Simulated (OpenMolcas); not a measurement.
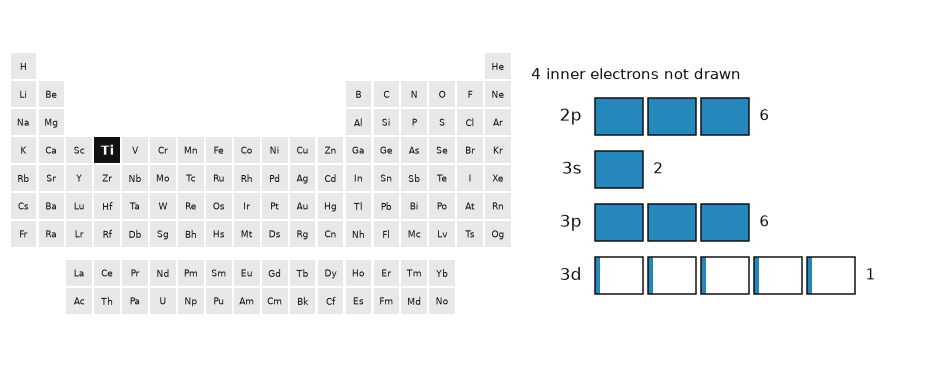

*Left, the place of titanium in the periodic table; right, the outer shells of the leading configuration of the lowest level: a box for each of the 2l + 1 orbitals, shaded by the share of the shell that is filled, with the electron count at the right.*

# Run report: Ti³⁺, multiconfigurational calculation

System: Ti³⁺, among 6 point charges of −2 e at 1.81 Å, octahedron (Oh), whose field is part of the energies.
Method: state-averaged CASSCF, active space 1 electron in the shell 3d, basis ANO-RCC-VTZP, DKH2 scalar Hamiltonian, spin-orbit coupling by RASSI with atomic mean-field integrals (OpenMolcas).

Key numbers:

- outcome: converged
- energy of the lowest spin-free term: −861.64156 hartree
- energy of the lowest spin-orbit level: −861.64186 hartree
- largest spread among components of a term: 0.0 cm⁻¹
- hardware: 1 thread of Arm Neoverse V1, 24 GiB of memory available, shared host
- wall time: 4.1 s

Notes:

To bear in mind: point charges lack covalency, field too small at true ligand charges.

The input:
```
&GATEWAY
Coord
1

Ti 0.0 0.0 0.0
Basis=ANO-RCC-VTZP
Group=XYZ
NoMove
AngMom=0.0 0.0 0.0
AMFI
XField
3 Angstrom 0
1.810000 0.000000 0.000000 -2.000000
0.000000 1.810000 0.000000 -2.000000
0.000000 0.000000 1.810000 -2.000000
&SEWARD
&RASSCF
FileOrb=start.orb
Symmetry=1
Spin=2
nActEl=1 0 0
Inactive=3 6
Ras2=5 0
CIRoot=5 5 1
SDav=5
CIMx=300
Iter=120 100
PrWF=0.3
OrbListing=Nothing
MaxOrb=0
SupSym
1
15 4 5 6 7 8 12 13 14 15 16 17 18 19 20 21
0
>>> COPY $Project.JobIph JOB001
&RASSI
NrOfJobIphs=1 5
1 2 3 4 5
IphNames
JOB001
EJob
SpinOrbit
DIPRint=1.0
SOCoupling=1000.0
Subsets=2
Property=9
'ANGMOM' 1 'ANGMOM' 2 'ANGMOM' 3 'MLTPL  1' 1 'MLTPL  1' 2 'MLTPL  1' 3
'AMFI' 1 'AMFI' 2 'AMFI' 3
SOProperty=3
'ANGMOM' 1 'ANGMOM' 2 'ANGMOM' 3
```

The file start.orb holds starting orbitals from an earlier step. A driver script formed the levels outside the program, from RASSI's spin-orbit matrix and the active-space energies, averaged over the components of each term or state.

Launched with:
```bash
OMP_NUM_THREADS=1 MOLCAS_MEM=1689 MOLCAS_PROJECT=a pymolcas a.inp > a.log  # once for each step of the input, in one work folder
```

Output (extracts):
```
--- SEWARD ---
Basis set label: TI.ANO-RCC...6S5P3D2F1G.

      Electronic valence basis set:
      ------------------
      Associated Effective Charge  22.000000 au
      Associated Actual Charge     22.000000 au
      Nuclear Model: Point charge

      Shell  nPrim  nBasis  Cartesian Spherical Contaminant
         s      21       6        X
         p      15       5        X
         d      10       3                 X
         f       6       2                 X
         g       4       1                 X
                  Relativistic Douglas-Kroll-Hess integrals:
                    - DKH order of Hamiltonian: 2
                    - DKH order of Properties : 0
                  Atomic mean-field integrals
--- RASSCF ---
Wave function specifications:
      -----------------------------

      Number of closed shell electrons          18
      Number of electrons in active shells       1
      Max number of holes in RAS1 space          0
      Max nr of electrons in RAS3 space          0
      Number of inactive orbitals                9
      Number of active orbitals                  5
      Number of secondary orbitals              45
      Spin quantum number                      0.5
      State symmetry                             1
Orbital specifications:
      -----------------------

      Symmetry species                           1   2
                                                ag  au
      Frozen orbitals                            0   0
      Inactive orbitals                          3   6
      Active orbitals                            5   0
      RAS1 orbitals                              0   0
      RAS2 orbitals                              5   0
      RAS3 orbitals                              0   0
      Secondary orbitals                        22  23
      Deleted orbitals                           0   0
      Number of basis functions                 30  29
      Number of CSFs                             5
      Number of root(s) required                 5
      Iter CI   SX   CI       RASSCF       Energy    max ROT     max BLB   max BLB  Level Ln srch  Step   QN
          iter iter root      energy       change     param      element    value   shift minimum  type update
 Nr of preliminary CI iterations:   1
        1   1   13    0  -861.54651719    0.00E+00  -3.20E-01*   4  10 2 -2.38E-01*  0.09   0.00    SX    NO
 ###############################################################################
 ###############################################################################
 ###                                                                         ###
 ###                                                                         ###
 ###    WARNING: Large orbital rotation.                                     ###
 ###                                                                         ###
 ###                                                                         ###
 ###############################################################################
 ###############################################################################
      Molecular orbital   4 of symmetry 1 MO space 2  weight is    0.486558
        ...
 ###    WARNING: Large orbital rotation.                                     ###
 ###                                                                         ###
 ###                                                                         ###
 ###############################################################################
 ###############################################################################
      Molecular orbital  13 of symmetry 1 MO space 3  weight is    0.460845
 ###############################################################################
 ###############################################################################
      Natural orbitals and occupation numbers for root  1
      sym 1:   0.000000   1.000000  -0.000000  -0.000000   0.000000
      Natural orbitals and occupation numbers for root  2
      sym 1:   1.000000   0.000000  -0.000000  -0.000000   0.000000
      Natural orbitals and occupation numbers for root  3
      sym 1:  -0.000000   0.000000  -0.000000   1.000000   0.000000
::    RASSCF root number  1 Total energy:   -861.64156083
::    RASSCF root number  2 Total energy:   -861.64156077
::    RASSCF root number  3 Total energy:   -861.64156077
::    RASSCF root number  4 Total energy:   -861.58270415
::    RASSCF root number  5 Total energy:   -861.58270411
--- RASSI ---
SPIN-FREE ENERGIES:
  (Shifted by EMIN (a.u.) =       -861.6415608264)

 SF State       Relative EMIN(au)   Rel lowest level(eV)    D:o, cm**(-1)      L_eff

     1             0.0000000000        0.0000000000              0.0000         1.9
     2             0.0000000518        0.0000014083              0.0114         1.9
     3             0.0000000598        0.0000016283              0.0131         1.9
     4             0.0588566764        1.6015717534          12917.5473         1.9
     5             0.0588567170        1.6015728585          12917.5563         1.9
     Dipole printing threshold changed to   1.00000000E+00
Eigenvalues of complex Hamiltonian:
   -----------------------------------
  (Shifted by EMIN (a.u.) =       -861.6415608264)

 SO State       Relative EMIN(au)   Rel lowest level(eV)    D:o, cm**(-1)     J-value

     1            -0.0002978875        0.0000000000              0.0000         1.6
     2            -0.0002978875        0.0000000000              0.0000         1.6
     3            -0.0002978498        0.0000010259              0.0083         1.3
     4            -0.0002978498        0.0000010259              0.0083         1.3
     5             0.0005749372        0.0237507712            191.5629         1.9
     6             0.0005749372        0.0237507712            191.5629         1.9
     7             0.0588671322        1.6099622042          12985.2209         1.4
     8             0.0588671322        1.6099622042          12985.2209         1.4
     9             0.0588671728        1.6099633094          12985.2298         1.8
    10             0.0588671728        1.6099633094          12985.2298         1.8
Weights of the five most important spin-orbit-free states for each spin-orbit state.

 SO State  Total energy (au)           Spin-free states, spin, and weights
 -------------------------------------------------------------------------------------------------------
    1        -0.000298       1 0.5  0.6643    2 0.5  0.2017    3 0.5  0.1339    5 0.5  0.0002    4 0.5  0.0000
    2        -0.000298       1 0.5  0.6643    2 0.5  0.2017    3 0.5  0.1339    5 0.5  0.0002    4 0.5  0.0000
    3        -0.000298       3 0.5  0.5327    2 0.5  0.4649    1 0.5  0.0023    4 0.5  0.0002    5 0.5  0.0000
    4        -0.000298       3 0.5  0.5327    2 0.5  0.4649    1 0.5  0.0023    4 0.5  0.0002    5 0.5  0.0000
    5         0.000575       3 0.5  0.3334    2 0.5  0.3333    1 0.5  0.3333    5 0.5  0.0000    4 0.5  0.0000
    6         0.000575       3 0.5  0.3334    2 0.5  0.3333    1 0.5  0.3333    5 0.5  0.0000    4 0.5  0.0000
    7         0.058867       4 0.5  0.9998    2 0.5  0.0001    3 0.5  0.0001    5 0.5  0.0000    1 0.5  0.0000
    8         0.058867       4 0.5  0.9998    2 0.5  0.0001    3 0.5  0.0001    5 0.5  0.0000    1 0.5  0.0000
    9         0.058867       5 0.5  0.9998    1 0.5  0.0001    3 0.5  0.0000    2 0.5  0.0000    4 0.5  0.0000
   10         0.058867       5 0.5  0.9998    1 0.5  0.0001    3 0.5  0.0000    2 0.5  0.0000    4 0.5  0.0000
 -------------------------------------------------------------------------------------------------------
```

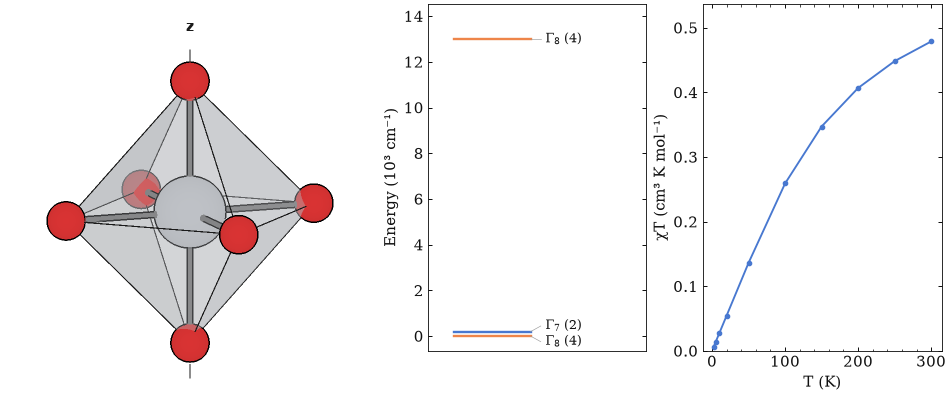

*Ti³⁺ (3d) among 6 point charges of −2 e at 1.81 Å, arranged as: octahedron (Oh), with its levels and susceptibility. Labels give the representation in O, Td, D4 or D3 as the site allows (double group for half-integer spin) where it could be assigned and, in brackets, the degeneracy; spin-free states, where drawn, share the zero of the spin-orbit levels. Powder susceptibility by Van Vleck's formula.*

The ground level is Γ₈, 4-fold degenerate, 100 % from states of spin multiplicity 2. The next level lies at 192 cm⁻¹ (Γ₇). χT is 0.00576 cm³ K mol⁻¹ at 2 K and 0.479 at 300 K, an effective moment of 1.96 μB.
